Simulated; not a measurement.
## Changed inputs in constrained RPA: CuCl (R3m)

What does U in CuCl (R3m) depend on besides the window?

Program: an electronic-structure code. Level of theory: constrained RPA on LDA, plane waves, PAW. Results are calculated unless marked as measured.

## Step 1: Starting point

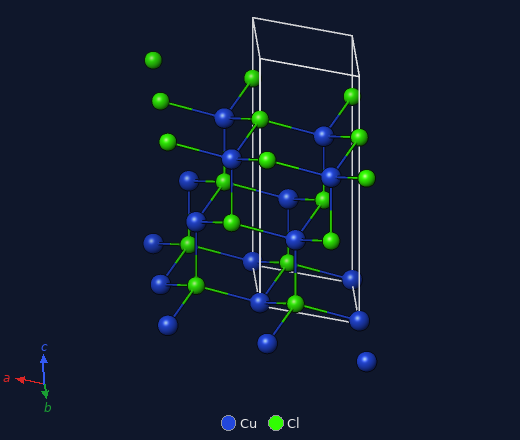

The cell as given, from a free direction (copper blue, chlorine green). 2×2×1 cells are drawn. This picture shows the conventional cell, with its axes. Bonds to atoms that aren't drawn are left out. Some periodic images of atoms are drawn too.

The cell and positions are those that the Materials Project relaxed with its own functionals (PBE, PBE+U or r2SCAN), kept fixed. This is not the form that CuCl usually takes at ambient conditions. The default PAW set here is soft_2. Its files were made with PBE.

## Step 2: Base: Cu d, bands v5 to v1, 6×6×6 mesh, medium accuracy

Constrained RPA screens the interaction with every transition except those inside the target bands, which a later many-body model would treat itself.

input.yaml

```yaml
crystal:
  lattice:
    - [-2.67431537, -2.67431537, -0.11312319]
    - [-2.59987936, 0.11139289, -2.74680563]
    - [0.11139289, -2.59987936, -2.74680563]
  atoms:
    - { symbol: Cu, position: [0.987294, 0.987294, 0.987294] }
    - { symbol: Cl, position: [0.245706, 0.245706, 0.245706] }
kpoints:
  mp_grid: { grid: [12, 12, 12] }
hamiltonian:
  xc: lda
scf:
  occupations: { method: gaussian, width: 0.08 }
  n_extra_bands: 19
  max_iter: 150
output:
  crpa:
    kmesh: [6, 6, 6]
    target_bands: [v5, v1]
    projections: [{ species: Cu, l: d, shell: 3 }]
  local_orbitals:
    kmesh: [6, 6, 6]
    orbitals: [{ species: Cu, l: d, shell: 3 }]
    window: { bands: [v5, v1] }
    seedname: lo
```

The run is started by

```console
$ dft run input.yaml --threads 4 --pin off --max-ram 9216MiB --backend cpu --events-out ev --progress --plain --runs-dir out
```

Numbers of over 12 decimals in the logs are rounded to 6 here.

The log of the run:

```text
scf.n_extra_bands = 19 over 13 filled bands (N_el = 26.0): the run solves 32 bands
Engine: dft, aarch64-unknown-linux-gnu
Pseudopotentials: kind: paw
Pseudopotential: Cu, paw, valence charge 19, recommended cutoff 420 eV (normal), Cu.paw
Pseudopotential: Cl, paw, valence charge 7, recommended cutoff 420 eV (normal), Cl.paw
Functional definition: SPW92
  exchange = slater_x
  correlation = pw_c
Crystal: 2 atoms, lattice volume = 39.070 Å³
Basis set: ecut = 420 eV, 749 PW (Γ)
Bands: 32, of which v1, the nominal top of the filled ones, is band 13 counted from 1 (12 counted from 0)
Symmetry: 6 space group operations
Space group: R3m (ITA 160), of the structure as read, at distance tolerance 3.4e-5 Å
k-points: 189 of 1728 (time reversal used)
Non-local potential: Cu, projectors of the file, l = 0: 3, l = 1: 2, l = 2: 3, l = 3: 1
Non-local potential: Cl, projectors of the file, l = 0: 2, l = 1: 2, l = 2: 2
PAW form: soft (Blöchl's): semilocal exchange-correlation on the pseudo side does not see the compensation charge
PAW frozen core: Cu, regenerated for the run's functional, and the local potential with it (the file was generated under x = pbe(κ = 0.804, μ = 0.219515), c = pbe(β = 0.066725))
PAW frozen core: Cl, regenerated for the run's functional, and the local potential with it (the file was generated under x = pbe(κ = 0.804, μ = 0.219515), c = pbe(β = 0.066725))
PAW one-centre angular grid: Cu, 590 points (default); XC on 64 Gauss nodes
PAW one-centre angular grid: Cl, 110 points (default); XC on 64 Gauss nodes
Initial density: superposition of atomic densities (neutral atoms: chi_scale 0, normalization atom), corrected by the library's trained network
Initial wavefunctions: pseudopotential atomic-orbital guess
Functional: x = slater, c = lda
SCF iter   1: F=—  HF=-7600.504996 eV  |F-HF|=—  |Δ(HF+E_count)|=         —  Δρ=1.60e-2  dr2=5.57e-2  ethr=1.77e-3  ⟨swp⟩=5.1  Hψ=28307  notcnv=0  defer=1614
preconditioner: auto → none  [insulator: Δε(μ)=0.238 eV  Ē_g=21.630 eV  σ=0.080 eV  W_gap=0.96  n_scr=14 (ndim 8)  ℏωp=25.2 eV  f_vac=0.139  D(μ)=0.00/eV (n_scr^D=0)  ε∞_Penn≈2.4]
SCF iter   2: F=—  HF=-7600.505554 eV  |F-HF|=—  |Δ(HF+E_count)|=   5.58e-4  Δρ=1.48e-2  dr2=5.48e-2  ethr=2.14e-4  ⟨swp⟩=3.0  Hψ=10989  notcnv=0  defer=2619
SCF iter   3: F=—  HF=-7600.490119 eV  |F-HF|=—  |Δ(HF+E_count)|=   1.54e-2  Δρ=4.45e-3  dr2=3.58e-3  ethr=2.11e-4  ⟨swp⟩=2.1  Hψ=5448  notcnv=0  defer=2619
SCF iter   4: F=—  HF=-7600.489470 eV  |F-HF|=—  |Δ(HF+E_count)|=   6.49e-4  Δρ=1.26e-3  dr2=2.49e-4  ethr=1.38e-5  ⟨swp⟩=1.0  Hψ=7563  notcnv=0  defer=2537
SCF iter   5: F=—  HF=-7600.489416 eV  |F-HF|=—  |Δ(HF+E_count)|=   5.43e-5  Δρ=1.19e-4  dr2=3.03e-6  ethr=9.58e-7  ⟨swp⟩=1.0  Hψ=3431  notcnv=0  defer=2537
[...]
cRPA screening: q 2/216
cRPA screening: q 8/216 (q-point 3)
cRPA screening: q 14/216 (q-point 4)
cRPA screening: q 17/216 (q-point 8)
cRPA screening: q 23/216 (q-point 9)
cRPA screening: q 35/216 (q-point 10)
cRPA screening: q 47/216 (q-point 11)
cRPA screening: q 59/216 (q-point 12)
cRPA screening: q 65/216 (q-point 15)
[...]
cRPA screening: q 198/216 (q-point 89)
cRPA screening: q 204/216 (q-point 94)
cRPA screening: q 210/216 (q-point 95)
cRPA screening: q 216/216 (q-point 130)
SCF converged after 6 iterations
Free energy (F): -7600.489416 eV
Harris-Foulkes:  -7600.489416 eV  (|F-HF|=1.20e-8)
Internal energy: -7600.489415 eV  (E = F + TS)
E sigma→0 (E₀):  -7600.489416 eV
Entropy (-TS):   -0.000000 eV (-0.000 meV/atom)
Fermi energy:    7.362484 eV
--- Per-component energies (eV) ---
  E_band       = -522.221596
  E_kinetic    = 461.841012
  E_local      = -5846.778055  (includes V_loc(G=0)·N_el)
  E_nonlocal   = 441.144429
  E_hartree    = 2565.781158
  E_xc         = -192.089459
  E_vxc        = -233.210233  (∫ρ·V_xc dr)
  E_paw        = -2232.893158  (= ΣΔE_a)
  E_vpaw       = -476.773800  (= ΣTr[D̂ρ^β])
  E_aug_tail   = 0.000301  (compensation charges beyond the density's cutoff)
  E_ewald      = -2798.135796
  E_core_change = 0.640152  (= ΣΔE_core)
  E_smearing   = -0.000000  (= −TS)
  E_closure    = -0.000000  (closes the sum)
  Σ components = -7600.489416   (vs F -7600.489416, Δ=0.00e0)
--- Band table (eV; the first three rows and the last of 189) ---
  k-point 0: bands = [... 9 lower, 5.5303, 7.0260, 7.1539, 7.1539, 7.5567, 13.6239, 13.6239, 13.9422, ... 15 higher]
  k-point 1: bands = [... 9 lower, 5.5262, 6.8703, 7.0248, 7.1090, 7.9458, 13.4775, 13.7357, 14.0052, ... 15 higher]
  k-point 2: bands = [... 9 lower, 5.5211, 6.5304, 6.9443, 6.9870, 8.6048, 13.1811, 14.0099, 14.1774, ... 15 higher]
  k-point 188: bands = [... 9 lower, 5.6184, 5.7318, 6.6110, 6.6110, 9.7606, 13.9072, 13.9822, 13.9822, ... 15 higher]
--- cRPA (band scheme, projected local orbitals): target bands 9..13 (1-based), 5 Wannier function(s), 6×6×6 mesh, 26 bands' worth read of 31 solved, ecut_chi 136.0 eV, v(q+G=0) probe_charge, pair densities all_electron ---
  bands read: the sum over 26 bands ends inside a degenerate multiplet in 2 slots, whose members it reads at an even weight; the widest, k=43: bands 26 to 27 (counted from 1) at 1/2 each
  χ-basis size per q: N_G = 135..150
  window electrons = 10.0000, filled by tetrahedron_uncorrected; constrained ε̄⁻¹(q = 0, 0) head = 0.095397; min gauge Gram eig = 0.6783
  Kanamori averages over each shell's own Wannier functions (sites counted from 0, functions from 1):
    Site 0, 3D, 5 of 5 d orbitals (Wannier functions 1, 2, 3, 4, 5; wannier90's mr 1, 2, 3, 4, 5):
      screened: U = 5.6711 eV, U' = 4.3958 eV, J = 0.6483 eV
      screened d-shell averages: U_bar = F0 = 4.6508 eV, J_bar = 0.9034 eV
      screened, to within: U = 4.8e-3 eV, U' = 4.8e-3 eV, J = 8.3e-4 eV
      screened d-shell averages, to within: U_bar = 3.5e-3 eV, J_bar = 1.2e-3 eV
      bare: V = 23.7671 eV, V' = 22.1744 eV, J = 0.8037 eV
      bare d-shell averages: V_bar = F0 = 22.4929 eV, J_bar = 1.1222 eV
  Hermiticity witness max|P − P†| over intra, direct and exchange elements: 1.15e-14 eV (screened), 7.11e-15 eV (bare)
  Reality witness max|Im| over intra, direct and exchange elements: 8.70e-10 eV (screened), 2.37e-12 eV (bare)
```

The job ended after 8.1 min (4 threads of Arm Neoverse V1, shared host; peak memory 0.54 GiB).

In the SCF lines HF is the Harris–Foulkes energy and dr2 the Hartree energy of the density residual, in eV; the loop may stop once dr2 is under the threshold and the program's other checks hold. Hψ counts applications of the Hamiltonian.

Numbers from this step:

| Property | Result |
| --- | --- |
| U | 5.671 eV |
| U prime (inter-orbital) | 4.396 eV |
| J | 0.6483 eV |
| bare V | 23.77 eV |
| bare J | 0.8037 eV |
| stated bound on U | 0.004748 eV |
| U over bare V | 0.2386 |
| electrons in the window | 10 |
| head of the constrained inverse dielectric matrix | 0.09540 |
| least eigenvalue of the projection's overlap | 0.6783 |
| target functions | 5 |
| bands in the sums | 26 |
| r.m.s. miss of the model bands | 0.007934 eV |
| width of the target bands | 1.874 eV |
| weight of the projected orbitals in the window | 0.8940 |

On the Cu d shell, screening brings the on-site interaction from 23.8 eV down to U = 5.67 eV.

## Step 3: Changed: 4×4×4 mesh

input.yaml, the sections that differ from step 2:

```yaml
output:
  crpa:
    kmesh: [4, 4, 4]
    target_bands: [v5, v1]
    projections: [{ species: Cu, l: d, shell: 3 }]
# crystal, kpoints, hamiltonian, scf: as in step 2
```

The log of the run:

```text
[...]
Crystal: 2 atoms, lattice volume = 39.070 Å³
Basis set: ecut = 420 eV, 749 PW (Γ)
Bands: 32, of which v1, the nominal top of the filled ones, is band 13 counted from 1 (12 counted from 0)
Symmetry: 6 space group operations
[...]
k-points: 189 of 1728 (time reversal used)
[...]
SCF iter   1: F=—  HF=-7600.504996 eV  |F-HF|=—  |Δ(HF+E_count)|=         —  Δρ=1.60e-2  dr2=5.57e-2  ethr=1.77e-3  ⟨swp⟩=5.1  Hψ=28307  notcnv=0  defer=1614
[...]
SCF iter   6: F=-7600.489416 eV  HF=-7600.489416 eV  |F-HF|=1.20e-8  |Δ(HF+E_count)|=   1.24e-7  Δρ=9.69e-6  dr2=2.53e-8  ethr=3.85e-10  ⟨swp⟩=7.2  Hψ=32144  notcnv=0
SCF 1 converged in 6 iterations: F = -7600.489416 eV  dr2 = 2.53e-8
[...]
NSCF: frozen V_eff on 13 k-points
[...]
cRPA screening: q 1/64
cRPA screening: q 2/64
cRPA screening: q 8/64 (q-point 3)
cRPA screening: q 11/64 (q-point 6)
[...]
E sigma→0 (E₀):  -7600.489416 eV
Entropy (-TS):   -0.000000 eV (-0.000 meV/atom)
Fermi energy:    7.362484 eV
[...]
--- Band table (eV; the first three rows and the last of 189) ---
  k-point 0: bands = [... 9 lower, 5.5303, 7.0260, 7.1539, 7.1539, 7.5567, 13.6239, 13.6239, 13.9422, ... 15 higher]
  k-point 1: bands = [... 9 lower, 5.5262, 6.8703, 7.0248, 7.1090, 7.9458, 13.4775, 13.7357, 14.0052, ... 15 higher]
  k-point 2: bands = [... 9 lower, 5.5211, 6.5304, 6.9443, 6.9870, 8.6048, 13.1811, 14.0099, 14.1774, ... 15 higher]
  k-point 188: bands = [... 9 lower, 5.6184, 5.7318, 6.6110, 6.6110, 9.7606, 13.9072, 13.9822, 13.9822, ... 15 higher]
[...]
χ-basis size per q: N_G = 137..150
[...]
screened: U = 5.4841 eV, U' = 4.2079 eV, J = 0.6492 eV
      screened d-shell averages: U_bar = F0 = 4.4631 eV, J_bar = 0.9044 eV
      screened, to within: U = 4.8e-3 eV, U' = 4.8e-3 eV, J = 8.4e-4 eV
      screened d-shell averages, to within: U_bar = 3.5e-3 eV, J_bar = 1.2e-3 eV
      bare: V = 23.8020 eV, V' = 22.2090 eV, J = 0.8042 eV
      bare d-shell averages: V_bar = F0 = 22.5276 eV, J_bar = 1.1228 eV
[...]
[key lines of the parts left out:]
SCF converged after 6 iterations
Free energy (F): -7600.489416 eV
```

The job ended after 62 s (4 threads; peak memory 0.54 GiB; 4 min of CPU time).

Numbers from this step:

```
U                                                 : 5.484 eV
U prime (inter-orbital)                           : 4.208 eV
J                                                 : 0.6492 eV
bare V                                            : 23.80 eV
bare J                                            : 0.8042 eV
stated bound on U                                 : 0.004760 eV
U over bare V                                     : 0.2304
electrons in the window                           : 10
head of the constrained inverse dielectric matrix : 0.04368
least eigenvalue of the projection's overlap      : 0.6783
target functions                                  : 5
bands in the sums                                 : 26
width of the target bands                         : 1.874 eV
weight of the projected orbitals in the window    : 0.8940
```

On the Cu d shell, screening brings the on-site interaction from 23.8 eV down to U = 5.48 eV.

## Step 4: Changed: 2×2×2 mesh

Changes to input.yaml since step 3:

```diff
@@ -18,3 +18,3 @@
   crpa:
-    kmesh: [4, 4, 4]
+    kmesh: [2, 2, 2]
     target_bands: [v5, v1]
```

The log of the run:

```text
[...]
Crystal: 2 atoms, lattice volume = 39.070 Å³
Basis set: ecut = 420 eV, 749 PW (Γ)
Bands: 32, of which v1, the nominal top of the filled ones, is band 13 counted from 1 (12 counted from 0)
Symmetry: 6 space group operations
[...]
k-points: 189 of 1728 (time reversal used)
[...]
χ-basis size per q: N_G = 137..146
[...]
screened: U = 4.3807 eV, U' = 3.1457 eV, J = 0.6322 eV
      screened d-shell averages: U_bar = F0 = 3.3927 eV, J_bar = 0.8792 eV
      screened, to within: U = 5.2e-3 eV, U' = 5.2e-3 eV, J = 8.6e-4 eV
      screened d-shell averages, to within: U_bar = 3.9e-3 eV, J_bar = 1.2e-3 eV
      bare: V = 23.6516 eV, V' = 22.0889 eV, J = 0.7899 eV
      bare d-shell averages: V_bar = F0 = 22.4014 eV, J_bar = 1.1025 eV
[...]
[key lines of the parts left out:]
SCF converged after 6 iterations
Free energy (F): -7600.489416 eV
Fermi energy:    7.362484 eV
```

Run time: 9.2 s. Hardware: 4 threads; peak memory 0.54 GiB.

This step gave:

* U: 4.381 eV
* U prime (inter-orbital): 3.146 eV
* J: 0.6322 eV
* bare V: 23.65 eV
* bare J: 0.7899 eV
* stated bound on U: 0.005187 eV
* U over bare V: 0.1852
* electrons in the window: 10
* head of the constrained inverse dielectric matrix: 0.007944
* least eigenvalue of the projection's overlap: 0.6783
* target functions: 5
* bands in the sums: 26
* width of the target bands: 1.874 eV
* weight of the projected orbitals in the window: 0.8940

On the Cu d shell, screening brings the on-site interaction from 23.7 eV down to U = 4.38 eV.

## Step 5: Changed: accuracy high

Changes to input.yaml since step 4:

```diff
@@ -18,4 +18,5 @@
   crpa:
-    kmesh: [2, 2, 2]
+    kmesh: [6, 6, 6]
     target_bands: [v5, v1]
     projections: [{ species: Cu, l: d, shell: 3 }]
+    accuracy: high
```

The log of the run:

```text
[...]
Crystal: 2 atoms, lattice volume = 39.070 Å³
Basis set: ecut = 420 eV, 749 PW (Γ)
Bands: 32, of which v1, the nominal top of the filled ones, is band 13 counted from 1 (12 counted from 0)
Symmetry: 6 space group operations
[...]
k-points: 189 of 1728 (time reversal used)
[...]
χ-basis size per q: N_G = 135..150
[...]
screened: U = 5.6712 eV, U' = 4.3958 eV, J = 0.6483 eV
      screened d-shell averages: U_bar = F0 = 4.6509 eV, J_bar = 0.9034 eV
      screened, to within: U = 1.9e-3 eV, U' = 1.9e-3 eV, J = 1.6e-4 eV
      screened d-shell averages, to within: U_bar = 1.7e-3 eV, J_bar = 2.2e-4 eV
      bare: V = 23.7671 eV, V' = 22.1744 eV, J = 0.8037 eV
      bare d-shell averages: V_bar = F0 = 22.4929 eV, J_bar = 1.1222 eV
[...]
[key lines of the parts left out:]
SCF converged after 6 iterations
Free energy (F): -7600.489416 eV
Fermi energy:    7.362484 eV
```

The job ended after 8.4 min (4 threads; peak memory 0.59 GiB).

Numbers from this step:

```yaml
u: 5.671 eV
u_prime_inter_orbital: 4.396 eV
j: 0.6483 eV
bare_v: 23.77 eV
bare_j: 0.8037 eV
stated_bound_on_u: 0.001848 eV
u_over_bare_v: 0.2386
electrons_in_the_window: 10
head_of_the_constrained_inverse_dielectric_matrix: 0.09540
least_eigenvalue_of_the_projection_s_overlap: 0.6783
target_functions: 5
bands_in_the_sums: 26
width_of_the_target_bands: 1.874 eV
weight_of_the_projected_orbitals_in_the_window: 0.8940
```

On the Cu d shell, screening brings the on-site interaction from 23.8 eV down to U = 5.67 eV.

## Step 6: Changed: accuracy low

Changes to input.yaml since step 5:

```diff
@@ -21,2 +21,2 @@
     projections: [{ species: Cu, l: d, shell: 3 }]
-    accuracy: high
+    accuracy: low
```

The log of the run:

```text
[...]
Crystal: 2 atoms, lattice volume = 39.070 Å³
Basis set: ecut = 420 eV, 749 PW (Γ)
Bands: 32, of which v1, the nominal top of the filled ones, is band 13 counted from 1 (12 counted from 0)
Symmetry: 6 space group operations
[...]
k-points: 189 of 1728 (time reversal used)
[...]
χ-basis size per q: N_G = 135..150
[...]
screened: U = 5.6665 eV, U' = 4.3919 eV, J = 0.6479 eV
      screened d-shell averages: U_bar = F0 = 4.6468 eV, J_bar = 0.9029 eV
      screened, to within: U = 7.0e-2 eV, U' = 7.0e-2 eV, J = 8.1e-3 eV
      screened d-shell averages, to within: U_bar = 5.8e-2 eV, J_bar = 1.2e-2 eV
      bare: V = 23.7671 eV, V' = 22.1744 eV, J = 0.8037 eV
      bare d-shell averages: V_bar = F0 = 22.4929 eV, J_bar = 1.1222 eV
[...]
[key lines of the parts left out:]
SCF converged after 6 iterations
Free energy (F): -7600.489416 eV
Fermi energy:    7.362484 eV
```

It took 5 min on 4 threads; peak memory 0.53 GiB; 20 min of CPU time.

Numbers from this step:

| Property | Result |
| --- | --- |
| U | 5.667 eV |
| U prime (inter-orbital) | 4.392 eV |
| J | 0.6479 eV |
| bare V | 23.77 eV |
| bare J | 0.8037 eV |
| stated bound on U | 0.06987 eV |
| U over bare V | 0.2384 |
| electrons in the window | 10 |
| head of the constrained inverse dielectric matrix | 0.09540 |
| least eigenvalue of the projection's overlap | 0.6783 |
| target functions | 5 |
| bands in the sums | 26 |
| width of the target bands | 1.874 eV |
| weight of the projected orbitals in the window | 0.8940 |

On the Cu d shell, screening brings the on-site interaction from 23.8 eV down to U = 5.67 eV.

## Step 7: Changed: a keyword of another program

Changes to input.yaml since step 6:

```diff
@@ -21,2 +21,2 @@
     projections: [{ species: Cu, l: d, shell: 3 }]
-    accuracy: low
+    LDISENTANGLED: 1
```

The log of the run:

```text
Error: YAML parse error: error: line 22 column 5: unknown field `LDISENTANGLED`, expected one of accuracy, bounded_pairs, pair_densities, n_empty_bands, n_guard_bands, ecut_chi, kmesh, target_bands, projections
  --> <input>:22:5
   |
20 |     target_bands: [v5, v1]
21 |     projections: [{ species: Cu, l: d, shell: 3 }]
22 |     LDISENTANGLED: 1
   |     ^ unknown field `LDISENTANGLED`, expected one of accuracy, bounded_pairs, pair_densities, n_empty_bands, n_guard_bands, ecut_chi, kmesh, target_bands, projections
```

The job ended after 0.02 s (4 threads; peak memory 0.023 GiB).

The input was rejected at the start.

The program's message: “Error: YAML parse error: error: line 22 column 5: unknown field `LDISENTANGLED`, expected one of accuracy, bounded_pairs, pair_densities, n_empty_bands, n_guard_bands, ecut_chi, kmesh, target_bands, p …”

The fault put into this input: a keyword of another program.

## Step 8: Side by side

Times are wall times on 4 threads of Arm Neoverse V1, shared host, good to a factor of about two.

```tsv
run	bare V (eV)	U (eV)	J (eV)	bound on U (eV)	width (eV)	time
target window	23.77	5.671	0.648	0.0047	1.87	8.1 min
4×4×4 mesh	23.80	5.484	0.649	0.0048	1.87	62 s
2×2×2 mesh	23.65	4.381	0.632	0.0052	1.87	9.2 s
accuracy high	23.77	5.671	0.648	0.0018	1.87	8.4 min
accuracy low	23.77	5.667	0.648	0.0699	1.87	5 min
```

## Step 9: Outcome

```yaml
target_window: U 5.67 eV, J 0.65 eV
4x4x4_mesh: U 5.48 eV, J 0.65 eV
2x2x2_mesh: U 4.38 eV, J 0.63 eV
accuracy_high: U 5.67 eV, J 0.65 eV
accuracy_low: U 5.67 eV, J 0.65 eV
```

4×4×4 mesh moves U by −0.19 eV at 0.13 times the time. 2×2×2 mesh moves U by −1.29 eV at 0.019 times the time. Accuracy high moves U by +0.0001 eV (within the solver's bounds, for the mean over orbitals). Accuracy low moves U by −0.005 eV (within the solver's bounds, for the mean over orbitals). The printed bound covers the solver alone, not the mesh, and no denser mesh than the base was run. The parent state is non-magnetic and the interaction static (zero frequency); U depends on the window and the orbitals, so it belongs to this model alone.

[Paths, hosts, dates, memory and timing lines, banners, echoed tables and standing remarks are left out of the program output.]

[Logs are printed without paths, hosts, clocks, repeated set-up lines and the standing remarks that a program may print on its own settings, such as how far it seeks lower states.]

[Runs of the session that timed out or met a known fault of the program may be left out.]

[Hosts, paths, dates, database ids (printed as entryN), source tags and the programs' standing remarks are cut or masked in the printed files.]
